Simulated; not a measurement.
# How the lattice of BP takes up heat

BP (space group F4̄3m, No. 216); a = 4.490 Å. The phonons behind the curve were computed with LDA from force constants that density-functional perturbation theory gave on 4 × 4 × 4 wavevectors (a plane-wave cutoff of 420 eV and 12 × 12 × 12 k-points), at the computed lattice constants.

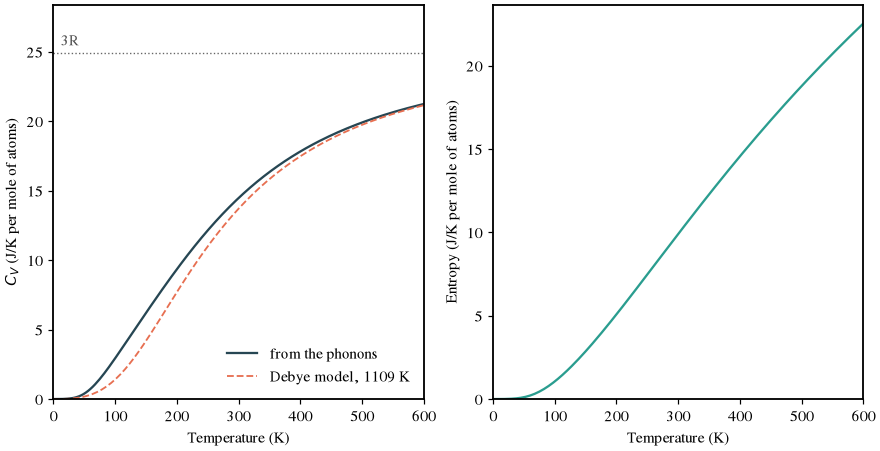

At 300 K the heat capacity is 14.5 J/K per mole of atoms, 58 % of the classical 3R = 24.9. It passes half of the classical value at 257 K. The highest phonon frequency is 829 cm⁻¹, which corresponds to 1192 K: far below that temperature the stiffest modes are hardly excited. The dashed line is a Debye model with 1109 K, taken from the second moment of the spectrum. It departs most near 146 K, where it is 2.0 J/K lower than the sum over the computed modes. The vibrational entropy at 300 K is 9.9 J/K per mole of atoms. The calculation is harmonic and at constant volume, so a measured heat capacity at constant pressure lies somewhat higher at high temperature.

The run (DFPT phonons, LDA, BP, 2 atoms, k-mesh 12×12×12, cutoff 420 eV, q-mesh 4×4×4) took 48 s on 4 threads of Arm Neoverse V2, shared host.
